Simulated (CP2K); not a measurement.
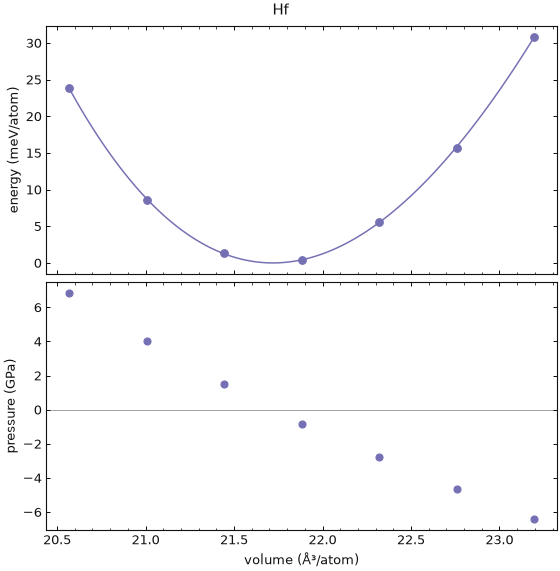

Caption: Energy and pressure against volume for Hf, space group Fm-3m (No. 225).

A third-order Birch–Murnaghan fit gives V0 = 21.72 Å³/atom, B0 = 112 GPa and B′ = 5.0. The energy is 23.81 meV/atom at volume 20.57 Å³/atom and 30.83 meV/atom at 23.20 Å³/atom; the lowest computed point is at volume 21.88 Å³/atom (0.46 meV/atom), and no other minimum shows. The pressure falls from 6.84 GPa at volume 20.57 Å³/atom to −6.41 GPa at 23.20 Å³/atom, and changes sign near 21.72 Å³/atom.

How it was computed, with CP2K 2026.2: DFT in Gaussian orbitals with a plane-wave density, no spin polarisation; energies at scaled volumes of the given cell, shape and fractions fixed, counted from the fit's minimum, third-order Birch-Murnaghan fit. Level: PBEsol.

| setting | value |
| --- | --- |
| k mesh | 10×10×10 |
| occupations | Fermi–Dirac |
| smearing width | 0.01 eV |
| potentials | GTH PBE with UZH TZVP basis |
| density cutoff | 6123 eV |
| program settings | ngrids 5, basis sets Hf TZVP-MOLOPT-PBE-GTH-q12, cutoff ry 450 Ry, rel cutoff ry 60 Ry |

The given structure:
```xyz
1
Lattice="3.1396 0.0000 0.0000 1.5698 2.7189 0.0000 1.5698 0.9063 2.5634" Properties=species:S:1:pos:R:3 pbc="T T T"
Hf    0.0000    0.0000    0.0000
```

The PBEsol equation of state behind this took 4.5 min (wall time) on one thread of Arm Neoverse V2. The host was shared, so the time is rough.
